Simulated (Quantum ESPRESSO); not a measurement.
## Run report: MnF2, band-structure run (part 1 of 2)

- system: MnF2 (6 atoms in the cell)
- method: Kohn-Sham DFT of a periodic cell, PBEsol, GBRV 1.5 PBEsol, spin-polarised (Quantum ESPRESSO 7.5)

The structure derives from an entry of the Crystallography Open Database.

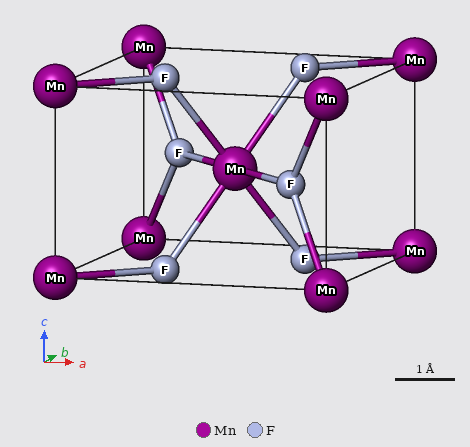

*The structure (ball-and-stick view of the cell of the calculation, seen slightly off an axis). An atom can appear more than once, as a periodic image.*

**Input**
```
&CONTROL
  calculation = 'scf'
  prefix = 'pwscf'
  outdir = './tmp'
  pseudo_dir = './pseudo'
  tprnfor = .true.
  tstress = .true.
  disk_io = 'low'
/
&SYSTEM
  ibrav = 0
  celldm(1) = 8
  nat = 6
  ntyp = 2
  ecutwfc = 45
  ecutrho = 360
  nbnd = 42
  occupations = 'smearing'
  smearing = 'fd'
  degauss = 0.00367493
  nspin = 2
  starting_magnetization(1) = 0.2667
  starting_magnetization(2) = 0
/
&ELECTRONS
  conv_thr = 1.2d-09
  electron_maxstep = 120
  mixing_beta = 0.3
/
ATOMIC_SPECIES
Mn    54.9380 mn_pbesol_v1.5.uspp.F.UPF
F     18.9984 f_pbesol_v1.4.uspp.F.UPF
CELL_PARAMETERS alat
  1.1512683982751   0.0000000000000   0.0000000000000
  0.0000000000000   1.1512683982751   0.0000000000000
  0.0000000000000   0.0000000000000   0.7820395350998
ATOMIC_POSITIONS crystal
Mn     0.5000000000    0.5000000000    0.5000000000
Mn     0.0000000000    0.0000000000    0.0000000000
F      0.8053000000    0.1947000000    0.5000000000
F      0.6947000000    0.6947000000    0.0000000000
F      0.1947000000    0.8053000000    0.5000000000
F      0.3053000000    0.3053000000    0.0000000000
K_POINTS automatic
6 6 8 0 0 0
```

**File bands.in**
```
&CONTROL
  calculation = 'bands'
  prefix = 'pwscf'
  outdir = './tmp'
  pseudo_dir = './pseudo'
  disk_io = 'low'
  verbosity = 'high'
/
&SYSTEM
  ibrav = 0
  celldm(1) = 8
  nat = 6
  ntyp = 2
  ecutwfc = 45
  ecutrho = 360
  nbnd = 42
  occupations = 'smearing'
  smearing = 'fd'
  degauss = 0.00367493
  nspin = 2
  starting_magnetization(1) = 0.2667
  starting_magnetization(2) = 0
/
&ELECTRONS
  conv_thr = 1d-08
  electron_maxstep = 120
  mixing_beta = 0.3
  diago_full_acc = .true.
  startingwfc = 'random'
/
ATOMIC_SPECIES
Mn    54.9380 mn_pbesol_v1.5.uspp.F.UPF
F     18.9984 f_pbesol_v1.4.uspp.F.UPF
CELL_PARAMETERS alat
  1.1512683982751   0.0000000000000   0.0000000000000
  0.0000000000000   1.1512683982751   0.0000000000000
  0.0000000000000   0.0000000000000   0.7820395350998
ATOMIC_POSITIONS crystal
Mn     0.5000000000    0.5000000000    0.5000000000
Mn     0.0000000000    0.0000000000    0.0000000000
F      0.8053000000    0.1947000000    0.5000000000
F      0.6947000000    0.6947000000    0.0000000000
F      0.1947000000    0.8053000000    0.5000000000
F      0.3053000000    0.3053000000    0.0000000000
K_POINTS crystal
60
 0.0000000000  0.0000000000  0.0000000000 1
 0.0000000000  0.1250000000  0.0000000000 1
 0.0000000000  0.2500000000  0.0000000000 1
 0.0000000000  0.3750000000  0.0000000000 1
 0.0000000000  0.5000000000  0.0000000000 1
 0.1250000000  0.5000000000  0.0000000000 1
 0.2500000000  0.5000000000  0.0000000000 1
 0.3750000000  0.5000000000  0.0000000000 1
 0.5000000000  0.5000000000  0.0000000000 1
 0.4285714286  0.4285714286  0.0000000000 1
 0.3571428571  0.3571428571  0.0000000000 1
 0.2857142857  0.2857142857  0.0000000000 1
 0.2142857143  0.2142857143  0.0000000000 1
 0.1428571429  0.1428571429  0.0000000000 1
 0.0714285714  0.0714285714  0.0000000000 1
 0.0000000000  0.0000000000  0.0000000000 1
 0.0000000000  0.0000000000  0.0714285714 1
 0.0000000000  0.0000000000  0.1428571429 1
 0.0000000000  0.0000000000  0.2142857143 1
 0.0000000000  0.0000000000  0.2857142857 1
 0.0000000000  0.0000000000  0.3571428571 1
 0.0000000000  0.0000000000  0.4285714286 1
 0.0000000000  0.0000000000  0.5000000000 1
 0.0000000000  0.1000000000  0.5000000000 1
 0.0000000000  0.2000000000  0.5000000000 1
 0.0000000000  0.3000000000  0.5000000000 1
 0.0000000000  0.4000000000  0.5000000000 1
 0.0000000000  0.5000000000  0.5000000000 1
 0.1000000000  0.5000000000  0.5000000000 1
 0.2000000000  0.5000000000  0.5000000000 1
 0.3000000000  0.5000000000  0.5000000000 1
 0.4000000000  0.5000000000  0.5000000000 1
 0.5000000000  0.5000000000  0.5000000000 1
 0.4375000000  0.4375000000  0.5000000000 1
 0.3750000000  0.3750000000  0.5000000000 1
 0.3125000000  0.3125000000  0.5000000000 1
 0.2500000000  0.2500000000  0.5000000000 1
 0.1875000000  0.1875000000  0.5000000000 1
 0.1250000000  0.1250000000  0.5000000000 1
 0.0625000000  0.0625000000  0.5000000000 1
 0.0000000000  0.0000000000  0.5000000000 1
 0.0000000000  0.5000000000  0.0000000000 1
 0.0000000000  0.5000000000  0.0555555556 1
 0.0000000000  0.5000000000  0.1111111111 1
 0.0000000000  0.5000000000  0.1666666667 1
 0.0000000000  0.5000000000  0.2222222222 1
 0.0000000000  0.5000000000  0.2777777778 1
 0.0000000000  0.5000000000  0.3333333333 1
 0.0000000000  0.5000000000  0.3888888889 1
 0.0000000000  0.5000000000  0.4444444444 1
 0.0000000000  0.5000000000  0.5000000000 1
 0.5000000000  0.5000000000  0.0000000000 1
 0.5000000000  0.5000000000  0.0625000000 1
 0.5000000000  0.5000000000  0.1250000000 1
 0.5000000000  0.5000000000  0.1875000000 1
 0.5000000000  0.5000000000  0.2500000000 1
 0.5000000000  0.5000000000  0.3125000000 1
 0.5000000000  0.5000000000  0.3750000000 1
 0.5000000000  0.5000000000  0.4375000000 1
 0.5000000000  0.5000000000  0.5000000000 1
```

Run as:
```bash
OMP_NUM_THREADS=1 mpirun -n 2 pw.x -nk 2 -in pw.in > pw.out
OMP_NUM_THREADS=1 mpirun -n 2 pw.x -nk 2 -in bands.in > bands.out
```

**Output**
```
This program is part of the open-source Quantum ESPRESSO suite
     for quantum simulation of materials; please cite
         "P. Giannozzi et al., J. Phys.:Condens. Matter 21 395502 (2009);
         "P. Giannozzi et al., J. Phys.:Condens. Matter 29 465901 (2017);
         "P. Giannozzi et al., J. Chem. Phys. 152 154105 (2020);
          URL
     in publications or presentations arising from this work. More details at

     Message from routine setup:
     using ibrav=0 with symmetry is DISCOURAGED, use correct ibrav instead

     K-points division:     npool     =       2
     Subspace diagonalization in iterative solution of the eigenvalue problem:
     a serial algorithm will be used

     G-vector sticks info
     --------------------
     sticks:   dense  smooth     PW     G-vecs:    dense   smooth      PW
     Sum        2433    1209    373                61133    21667    3619

     Using Slab Decomposition

     bravais-lattice index     =            0
     lattice parameter (alat)  =       8.0000  a.u.
     unit-cell volume          =     530.7034 (a.u.)^3
     number of atoms/cell      =            6
     number of atomic types    =            2
     number of electrons       =        58.00
     number of Kohn-Sham states=           42
     kinetic-energy cutoff     =      45.0000  Ry
     charge density cutoff     =     360.0000  Ry
     scf convergence threshold =      1.2E-09
     mixing beta               =       0.3000
     number of iterations used =            8  plain     mixing
     Exchange-correlation= SLA  PW   PSX  PSC
                           (   1   4  10   8   0   0   0)

     celldm(1)=   8.000000  celldm(2)=   0.000000  celldm(3)=   0.000000
     celldm(4)=   0.000000  celldm(5)=   0.000000  celldm(6)=   0.000000

     crystal axes: (cart. coord. in units of alat)
               a(1) = (   1.151268   0.000000   0.000000 )
               a(2) = (   0.000000   1.151268   0.000000 )
               a(3) = (   0.000000   0.000000   0.782040 )

     reciprocal axes: (cart. coord. in units 2 pi/alat)
               b(1) = (  0.868607  0.000000  0.000000 )
               b(2) = (  0.000000  0.868607  0.000000 )
               b(3) = (  0.000000  0.000000  1.278708 )

     PseudoPot. # 1 for Mn read from file:
     mn_pbesol_v1.5.uspp.F.UPF
     Pseudo is Ultrasoft + core correction, Zval = 15.0
     Generated by new atomic code, or converted to UPF format
     Using radial grid of  859 points,  6 beta functions with:
                l(1) =   0
                l(2) =   0
                l(3) =   1
                l(4) =   1
                l(5) =   2
                l(6) =   2
     Q(r) pseudized with  8 coefficients,  rinner =    0.950   0.950   0.950
                                                       0.950   0.950

     PseudoPot. # 2 for F  read from file:
     f_pbesol_v1.4.uspp.F.UPF
     Pseudo is Ultrasoft, Zval =  7.0
     Generated by new atomic code, or converted to UPF format
     Using radial grid of  799 points,  4 beta functions with:
                l(1) =   0
                l(2) =   0
                l(3) =   1
                l(4) =   1
     Q(r) pseudized with  8 coefficients,  rinner =    0.950   0.950   0.950

     atomic species   valence    mass     pseudopotential
     Mn               15.00    54.93800     Mn( 1.00)
     F                 7.00    18.99840     F ( 1.00)

     Starting magnetic structure
     atomic species   magnetization
     Mn              0.267
     F               0.000

     16 Sym. Ops., with inversion, found ( 8 have fractional translation)

   Cartesian axes

     site n.     atom                  positions (alat units)
         1        Mn     tau(   1) = (   0.5756342   0.5756342   0.3910198  )
         2        Mn     tau(   2) = (   0.0000000   0.0000000   0.0000000  )
         3        F      tau(   3) = (   0.9271164   0.2241520   0.3910198  )
         4        F      tau(   4) = (   0.7997862   0.7997862   0.0000000  )
         5        F      tau(   5) = (   0.2241520   0.9271164   0.3910198  )
         6        F      tau(   6) = (   0.3514822   0.3514822   0.0000000  )

     number of k points=    50  Fermi-Dirac smearing, width (Ry)=  0.0037
                       cart. coord. in units 2pi/alat
        k(    1) = (   0.0000000   0.0000000   0.0000000), wk =   0.0034722
        k(    2) = (   0.0000000   0.0000000   0.1598385), wk =   0.0069444
        k(    3) = (   0.0000000   0.0000000   0.3196769), wk =   0.0069444
        k(    4) = (   0.0000000   0.0000000   0.4795154), wk =   0.0069444
        k(    5) = (   0.0000000   0.0000000  -0.6393539), wk =   0.0034722
        k(    6) = (   0.0000000   0.1447679   0.0000000), wk =   0.0138889
        k(    7) = (   0.0000000   0.1447679   0.1598385), wk =   0.0277778
        k(    8) = (   0.0000000   0.1447679   0.3196769), wk =   0.0277778
        k(    9) = (   0.0000000   0.1447679   0.4795154), wk =   0.0277778
        k(   10) = (   0.0000000   0.1447679  -0.6393539), wk =   0.0138889
        k(   11) = (   0.0000000   0.2895357   0.0000000), wk =   0.0138889
        k(   12) = (   0.0000000   0.2895357   0.1598385), wk =   0.0277778
        k(   13) = (   0.0000000   0.2895357   0.3196769), wk =   0.0277778
        k(   14) = (   0.0000000   0.2895357   0.4795154), wk =   0.0277778
        k(   15) = (   0.0000000   0.2895357  -0.6393539), wk =   0.0138889
        k(   16) = (   0.0000000  -0.4343036   0.0000000), wk =   0.0069444
        k(   17) = (   0.0000000  -0.4343036   0.1598385), wk =   0.0138889
        k(   18) = (   0.0000000  -0.4343036   0.3196769), wk =   0.0138889
        k(   19) = (   0.0000000  -0.4343036   0.4795154), wk =   0.0138889
        k(   20) = (   0.0000000  -0.4343036  -0.6393539), wk =   0.0069444
        k(   21) = (   0.1447679   0.1447679   0.0000000), wk =   0.0138889
        k(   22) = (   0.1447679   0.1447679   0.1598385), wk =   0.0277778
        k(   23) = (   0.1447679   0.1447679   0.3196769), wk =   0.0277778
        k(   24) = (   0.1447679   0.1447679   0.4795154), wk =   0.0277778
        k(   25) = (   0.1447679   0.1447679  -0.6393539), wk =   0.0138889
        k(   26) = (   0.1447679   0.2895357   0.0000000), wk =   0.0277778
        k(   27) = (   0.1447679   0.2895357   0.1598385), wk =   0.0555556
        k(   28) = (   0.1447679   0.2895357   0.3196769), wk =   0.0555556
        k(   29) = (   0.1447679   0.2895357   0.4795154), wk =   0.0555556
        k(   30) = (   0.1447679   0.2895357  -0.6393539), wk =   0.0277778
        k(   31) = (   0.1447679  -0.4343036   0.0000000), wk =   0.0138889
        k(   32) = (   0.1447679  -0.4343036   0.1598385), wk =   0.0277778
        k(   33) = (   0.1447679  -0.4343036   0.3196769), wk =   0.0277778
        k(   34) = (   0.1447679  -0.4343036   0.4795154), wk =   0.0277778
        k(   35) = (   0.1447679  -0.4343036  -0.6393539), wk =   0.0138889
        k(   36) = (   0.2895357   0.2895357   0.0000000), wk =   0.0138889
        k(   37) = (   0.2895357   0.2895357   0.1598385), wk =   0.0277778
        k(   38) = (   0.2895357   0.2895357   0.3196769), wk =   0.0277778
        k(   39) = (   0.2895357   0.2895357   0.4795154), wk =   0.0277778
        k(   40) = (   0.2895357   0.2895357  -0.6393539), wk =   0.0138889
        k(   41) = (   0.2895357  -0.4343036   0.0000000), wk =   0.0138889
        k(   42) = (   0.2895357  -0.4343036   0.1598385), wk =   0.0277778
        k(   43) = (   0.2895357  -0.4343036   0.3196769), wk =   0.0277778
        k(   44) = (   0.2895357  -0.4343036   0.4795154), wk =   0.0277778
```

Cost: the PBEsol band structure behind this (6 atoms in its input) took 1.7 min of wall time on 2 MPI ranks of Intel Xeon 6975P-C (Granite Rapids). The host was shared, so the time is rough.
